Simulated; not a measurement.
# Formation energy and levels of the substitutional impurity P_Ga in GaN (P6_3mc)

Charge states of P_Ga in GaN (P6_3mc), set against the band edges. Model: a cell of 72 host atoms with 1 Ga taken out and 1 P put in.

Calculated with an electronic-structure code; place-levels on r2SCAN runs: charge-transition levels and formation energies with image-charge correction and potential alignment at the atomic sites; PAW set soft_1.

**Measured values to reproduce.**

For GaN, wurtzite (bulk crystal), “Thermoelectric Properties of GaN with Carrier Concentration Modulation: An Experimental and Theoretical Investigation” (2020, arxiv:2008.11387) quotes earlier work: band gap (direct gap at Gamma, literature experimental value) 3.4 eV [Rounded literature gap quoted in passing in the theory part; sample, method and …].

## Step 1: Set-up

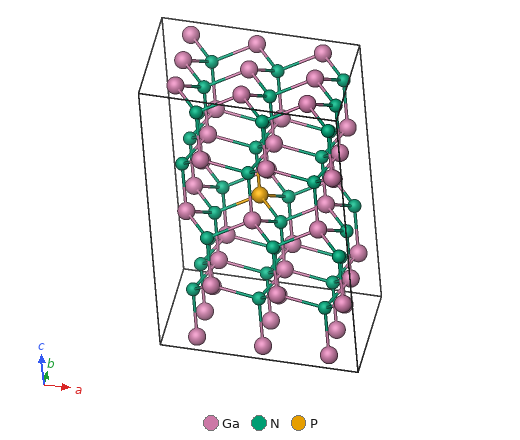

The cell as given, slightly off an axis (gallium pink, nitrogen teal, phosphorus orange). Some periodic images of atoms are drawn too.

The cell holds 72 atoms: 35 Ga, 36 N and 1 P. Its edges and angles: a = 9.550 Å, b = 9.550 Å, c = 10.368 Å, α = 90.0°, β = 90.0°, γ = 120.0°. It derives from GaN (space group P6_3mc). Nearest the centre at fractional (0.444, 0.556, 0.500): P34 at 0.00 Å, N11 at 1.95 Å, N43 at 1.95 Å, N35 at 1.95 Å, N40 at 1.95 Å, Ga9 at 3.18 Å, Ga13 at 3.18 Å, Ga41 at 3.18 Å.

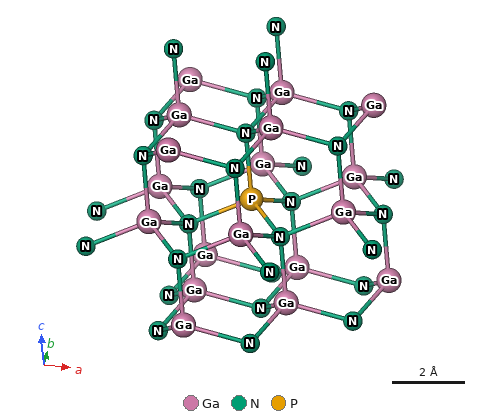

The atoms within 5 Å of the centre.

Structure file:

```xyz
72
Lattice="9.5498 0.0000 0.0000 -4.7749 8.2704 0.0000 0.0000 0.0000 10.3677" Properties=species:S:1:pos:R:3 pbc="T T T"
Ga    1.5916    0.9189    2.5873
Ga    0.0000    1.8379    5.1792
N     1.5916    0.9189    4.5405
N     0.0000    1.8379    1.9486
Ga    1.5916    0.9189    7.7711
Ga    0.0000    1.8379   10.3630
N     1.5916    0.9189    9.7243
N     0.0000    1.8379    7.1324
Ga    0.0000    3.6757    2.5873
Ga   -1.5916    4.5947    5.1792
N     0.0000    3.6757    4.5405
N    -1.5916    4.5947    1.9486
Ga    0.0000    3.6757    7.7711
Ga   -1.5916    4.5947   10.3630
N     0.0000    3.6757    9.7243
N    -1.5916    4.5947    7.1324
Ga   -1.5916    6.4325    2.5873
Ga   -3.1833    7.3515    5.1792
N    -1.5916    6.4325    4.5405
N    -3.1833    7.3515    1.9486
Ga   -1.5916    6.4325    7.7711
Ga   -3.1833    7.3515   10.3630
N    -1.5916    6.4325    9.7243
N    -3.1833    7.3515    7.1324
Ga    4.7749    0.9189    2.5873
Ga    3.1833    1.8379    5.1792
N     4.7749    0.9189    4.5405
N     3.1833    1.8379    1.9486
Ga    4.7749    0.9189    7.7711
Ga    3.1833    1.8379   10.3630
N     4.7749    0.9189    9.7243
N     3.1833    1.8379    7.1324
Ga    3.1833    3.6757    2.5873
P     1.5916    4.5947    5.1792
N     3.1833    3.6757    4.5405
N     1.5916    4.5947    1.9486
Ga    3.1833    3.6757    7.7711
Ga    1.5916    4.5947   10.3630
N     3.1833    3.6757    9.7243
N     1.5916    4.5947    7.1324
Ga    1.5916    6.4325    2.5873
Ga    0.0000    7.3515    5.1792
N     1.5916    6.4325    4.5405
N     0.0000    7.3515    1.9486
Ga    1.5916    6.4325    7.7711
Ga    0.0000    7.3515   10.3630
N     1.5916    6.4325    9.7243
N     0.0000    7.3515    7.1324
Ga    7.9582    0.9189    2.5873
Ga    6.3665    1.8379    5.1792
N     7.9582    0.9189    4.5405
N     6.3665    1.8379    1.9486
Ga    7.9582    0.9189    7.7711
Ga    6.3665    1.8379   10.3630
N     7.9582    0.9189    9.7243
N     6.3665    1.8379    7.1324
Ga    6.3665    3.6757    2.5873
Ga    4.7749    4.5947    5.1792
N     6.3665    3.6757    4.5405
N     4.7749    4.5947    1.9486
Ga    6.3665    3.6757    7.7711
Ga    4.7749    4.5947   10.3630
N     6.3665    3.6757    9.7243
N     4.7749    4.5947    7.1324
Ga    4.7749    6.4325    2.5873
Ga    3.1833    7.3515    5.1792
N     4.7749    6.4325    4.5405
N     3.1833    7.3515    1.9486
Ga    4.7749    6.4325    7.7711
Ga    3.1833    7.3515   10.3630
N     4.7749    6.4325    9.7243
N     3.1833    7.3515    7.1324
```

Known beforehand: the electronic dielectric constant, (5.83, 5.83, 6.02), and the static one, (10.10, 10.10, 11.19), computed on the host (DFPT, PBEsol, on the r2SCAN cell), and a cell off the functional's own equilibrium shifts the ionic part.

The cell's shortest repeat is 9.5 Å.

## Step 2: Charge states

Levels follow from differences of total energies between charge states, each relaxed by itself.

Random displacements of about 0.05 Å break the site symmetry at the start, so that the relaxation can reach a distorted minimum if there is one. Forces are taken at one point at (¼, ¼, ¼). The cell holds 1 electron more than the neutral one, with a uniform background that keeps it neutral on the whole. The electron count is odd, so at least one spin is unpaired; this run locks the moment at 1 μB.

The sampling was tested on the host first: at the k-points planned (1x1x1 shifted 0.25 0.25 0.25) its energy lies -0.023 eV an atom from the dense-mesh value, a large miss, so this sampling is coarse for the host.

One of the inputs; charge, spin and start change from state to state.

qm1_M1.relax/input.yaml reads:

```yaml
crystal:
  lattice:
    - [9.54981763, 0.0, 0.0]
    - [-4.77490882, 8.27038467, 0.0]
    - [0.0, 0.0, 10.36766323]
  atoms:
    - { symbol: Ga, position: [0.22222222, 0.11111111, 0.24955312] }
    - { symbol: Ga, position: [0.11111111, 0.22222222, 0.49955312] }
    - { symbol: "N", position: [0.22222222, 0.11111111, 0.43794688] }
    - { symbol: "N", position: [0.11111111, 0.22222222, 0.18794688] }
    - { symbol: Ga, position: [0.22222222, 0.11111111, 0.74955312] }
    - { symbol: Ga, position: [0.11111111, 0.22222222, 0.99955312] }
    - { symbol: "N", position: [0.22222222, 0.11111111, 0.93794688] }
    - { symbol: "N", position: [0.11111111, 0.22222222, 0.68794688] }
    - { symbol: Ga, position: [0.22222222, 0.44444444, 0.24955312] }
    - { symbol: Ga, position: [0.11111111, 0.55555556, 0.49955312] }
    - { symbol: "N", position: [0.22222222, 0.44444444, 0.43794688] }
    - { symbol: "N", position: [0.11111111, 0.55555556, 0.18794688] }
    - { symbol: Ga, position: [0.22222222, 0.44444444, 0.74955312] }
    - { symbol: Ga, position: [0.11111111, 0.55555556, 0.99955312] }
    - { symbol: "N", position: [0.22222222, 0.44444444, 0.93794688] }
    - { symbol: "N", position: [0.11111111, 0.55555556, 0.68794688] }
    - { symbol: Ga, position: [0.22222222, 0.77777778, 0.24955312] }
    - { symbol: Ga, position: [0.11111111, 0.88888889, 0.49955312] }
    - { symbol: "N", position: [0.22222222, 0.77777778, 0.43794688] }
    - { symbol: "N", position: [0.11111111, 0.88888889, 0.18794688] }
    - { symbol: Ga, position: [0.22222222, 0.77777778, 0.74955312] }
    - { symbol: Ga, position: [0.11111111, 0.88888889, 0.99955312] }
    - { symbol: "N", position: [0.22222222, 0.77777778, 0.93794688] }
    - { symbol: "N", position: [0.11111111, 0.88888889, 0.68794688] }
    - { symbol: Ga, position: [0.55555556, 0.11111111, 0.24955312] }
    - { symbol: Ga, position: [0.44444444, 0.22222222, 0.49955312] }
    - { symbol: "N", position: [0.55555556, 0.11111111, 0.43794688] }
    - { symbol: "N", position: [0.44444444, 0.22222222, 0.18794688] }
    - { symbol: Ga, position: [0.55555556, 0.11111111, 0.74955312] }
    - { symbol: Ga, position: [0.44444444, 0.22222222, 0.99955312] }
    - { symbol: "N", position: [0.55555556, 0.11111111, 0.93794688] }
    - { symbol: "N", position: [0.44444444, 0.22222222, 0.68794688] }
    - { symbol: Ga, position: [0.55555556, 0.44444444, 0.24955312] }
    - { symbol: P, position: [0.44444444, 0.55555556, 0.49955312] }
    - { symbol: "N", position: [0.55555556, 0.44444444, 0.43794688] }
    - { symbol: "N", position: [0.44444444, 0.55555556, 0.18794688] }
    - { symbol: Ga, position: [0.55555556, 0.44444444, 0.74955312] }
    - { symbol: Ga, position: [0.44444444, 0.55555556, 0.99955312] }
    - { symbol: "N", position: [0.55555556, 0.44444444, 0.93794688] }
    - { symbol: "N", position: [0.44444444, 0.55555556, 0.68794688] }
    - { symbol: Ga, position: [0.55555556, 0.77777778, 0.24955312] }
    - { symbol: Ga, position: [0.44444444, 0.88888889, 0.49955312] }
    - { symbol: "N", position: [0.55555556, 0.77777778, 0.43794688] }
    - { symbol: "N", position: [0.44444444, 0.88888889, 0.18794688] }
    - { symbol: Ga, position: [0.55555556, 0.77777778, 0.74955312] }
    - { symbol: Ga, position: [0.44444444, 0.88888889, 0.99955312] }
    - { symbol: "N", position: [0.55555556, 0.77777778, 0.93794688] }
    - { symbol: "N", position: [0.44444444, 0.88888889, 0.68794688] }
    - { symbol: Ga, position: [0.88888889, 0.11111111, 0.24955312] }
    - { symbol: Ga, position: [0.77777778, 0.22222222, 0.49955312] }
    - { symbol: "N", position: [0.88888889, 0.11111111, 0.43794688] }
    - { symbol: "N", position: [0.77777778, 0.22222222, 0.18794688] }
    - { symbol: Ga, position: [0.88888889, 0.11111111, 0.74955312] }
    - { symbol: Ga, position: [0.77777778, 0.22222222, 0.99955312] }
    - { symbol: "N", position: [0.88888889, 0.11111111, 0.93794688] }
    - { symbol: "N", position: [0.77777778, 0.22222222, 0.68794688] }
    - { symbol: Ga, position: [0.88888889, 0.44444444, 0.24955312] }
    - { symbol: Ga, position: [0.77777778, 0.55555556, 0.49955312] }
    - { symbol: "N", position: [0.88888889, 0.44444444, 0.43794688] }
    - { symbol: "N", position: [0.77777778, 0.55555556, 0.18794688] }
    - { symbol: Ga, position: [0.88888889, 0.44444444, 0.74955312] }
    - { symbol: Ga, position: [0.77777778, 0.55555556, 0.99955312] }
    - { symbol: "N", position: [0.88888889, 0.44444444, 0.93794688] }
    - { symbol: "N", position: [0.77777778, 0.55555556, 0.68794688] }
    - { symbol: Ga, position: [0.88888889, 0.77777778, 0.24955312] }
    - { symbol: Ga, position: [0.77777778, 0.88888889, 0.49955312] }
    - { symbol: "N", position: [0.88888889, 0.77777778, 0.43794688] }
    - { symbol: "N", position: [0.77777778, 0.88888889, 0.18794688] }
    - { symbol: Ga, position: [0.88888889, 0.77777778, 0.74955312] }
    - { symbol: Ga, position: [0.77777778, 0.88888889, 0.99955312] }
    - { symbol: "N", position: [0.88888889, 0.77777778, 0.93794688] }
    - { symbol: "N", position: [0.77777778, 0.88888889, 0.68794688] }
  host:
    repeats: [3, 3, 2]
    atoms:
      - { symbol: Ga, position: [0.66666667, 0.33333333, 0.49910624] }
      - { symbol: Ga, position: [0.33333333, 0.66666667, 0.99910624] }
      - { symbol: "N", position: [0.66666667, 0.33333333, 0.87589376] }
      - { symbol: "N", position: [0.33333333, 0.66666667, 0.37589376] }
total_charge: -1
basis:
  ecutwfc: 500
  xc_grid: 2
hamiltonian:
  xc: r2scan
  pseudopotentials: { kind: paw, paw: { folder: soft_1 } }
kpoints:
  mp_grid: { grid: [1, 1, 1], shift: [0.25, 0.25, 0.25] }
magnetization:
  spin_polarized: true
  initial_magnetization: 1
  spin_locking: { lock_magnetization: hard }
scf:
  occupations: { method: fixed }
  max_iter: 80
output:
  forces: true
  charged_corrections:
    epsilon: [5.83, 5.83, 6.02]
    static_epsilon: [10.1, 10.1, 11.19]
    defect_position: [0.444444, 0.555556, 0.499553]
relax:
  f_tol: 0.02
  max_steps: 80
  random_displacement: { amplitude: 0.05, seed: 3166 }
checkpoint:
  write: "../qm1_M1.relax.run"
  compress: false
  write_wavefunctions: true
  write_every: 100000
```

Launch:

```bash
$ dft run input.yaml --threads 8 --pin off --max-ram 15073MiB --backend cpu --events-out ev --progress --plain --runs-dir out
```

The relaxed structure is kept and the sampling changed to a 2×2×2 shifted mesh.

The run of this state that the levels use, under r2SCAN:

qm1_M1.point/input.yaml reads:

```yaml
crystal:
  checkpoint: "../qm1_M1.relax.run"
  host: checkpoint
total_charge: -1
basis:
  ecutwfc: 500
  xc_grid: 2
hamiltonian:
  xc: r2scan
  pseudopotentials: { kind: paw, paw: { folder: soft_1 } }
kpoints:
  mp_grid: { grid: [2, 2, 2], shift: [0.5, 0.5, 0.5] }
magnetization:
  spin_polarized: true
  initial_magnetization: 1
  spin_locking: { lock_magnetization: hard }
scf:
  occupations: { method: fermi_dirac, width: 0.01 }
  max_iter: 80
output:
  forces: true
  eigenvalues: true
  charged_corrections:
    epsilon: [5.83, 5.83, 6.02]
    static_epsilon: [10.1, 10.1, 11.19]
    defect_position: [0.444444, 0.555556, 0.499553]
  eigenstates: { localisation: true }
  populations: true
  efg: {}
checkpoint:
  read: "../qm1_M1.relax.run"
  write: "../qm1_M1.point.run"
  compress: false
  write_wavefunctions: false
  write_every: 100000
```

Relaxations under r2SCAN at one point at (¼, ¼, ¼); times on 8 threads of Arm Neoverse V2, shared host:

| charge | moment (μB) | occupations | outcome | steps | largest displacement against the far atoms (Å) | time |
| --- | --- | --- | --- | --- | --- | --- |
| −1 | 1 | fixed | converged | 19 | 0.79 | 10 min |
| 0 | 0 | fixed | converged | 15 | 0.81 | 3.2 min |
| +1 | 1 | fixed | converged | 11 | 0.29 | 6.5 min |
| +2 | 0 | fixed | converged | 7 | 0.25 | 1.8 min |

Single points under r2SCAN at a 2×2×2 shifted mesh; times on 8 threads of Arm Neoverse V2, shared host:

| charge | moment (μB) | occupations | outcome | time |
| --- | --- | --- | --- | --- |
| −1 | 1 | fermi-dirac | converged | 3.9 min |
| 0 | 0 | fermi-dirac | converged | 97 s |
| +1 | 1 | fermi-dirac | converged | 3.9 min |
| +2 | 0 | fermi-dirac | converged | 1.7 min |

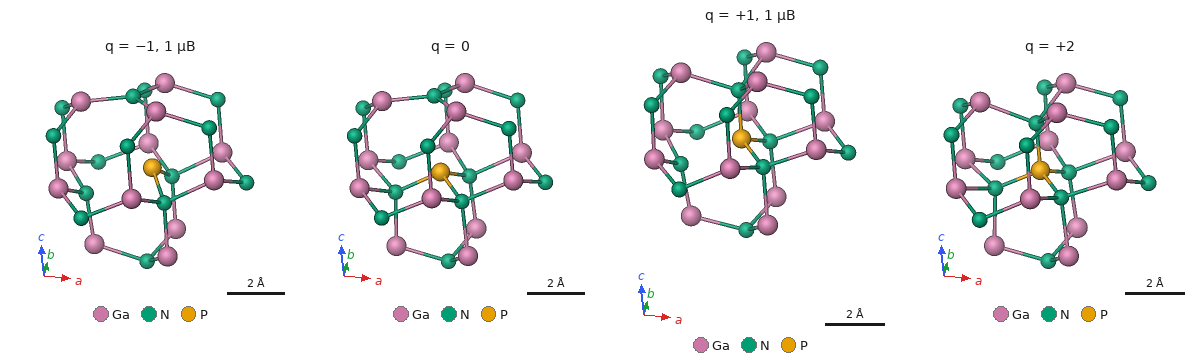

The structures near the centre after relaxation with r2SCAN, by charge.

Distances (Å) from P34 to the nearest atoms after relaxation with r2SCAN:

| charge | moment (μB) | 1. | 2. | 3. | 4. | 5. | 6. |
| --- | --- | --- | --- | --- | --- | --- | --- |
| −1 | 1 | N 1.80 | N 1.80 | N 2.55 | N 2.70 | Ga 2.80 | Ga 2.80 |
| 0 | 0 | N 1.79 | N 1.79 | N 1.80 | N 2.84 | Ga 3.15 | Ga 3.16 |
| +1 | 1 | N 1.74 | N 1.74 | N 1.75 | N 2.32 | Ga 3.12 | Ga 3.14 |
| +2 | 0 | N 1.70 | N 1.70 | N 1.70 | N 1.71 | Ga 3.17 | Ga 3.17 |

(Part 1 of 2 ends here.)

[Logs are printed without paths, hosts, clocks, repeated set-up lines and the standing remarks that a program may print on its own settings, such as how far it seeks lower states.]

[Hosts, paths, dates, database ids (printed as entryN), source tags and the programs' standing remarks are cut or masked in the printed files.]

[Where a table of states has a column of steps, it counts the stored structures, which are thinned; the runs took as many ionic steps or more.]

[A defect's name tells the site on which it was built; relaxed atoms can leave that site.]

[For some hosts the program warned that the k-mesh of the response run may be too coarse for force constants and the static dielectric constant; such warnings are not shown here.]
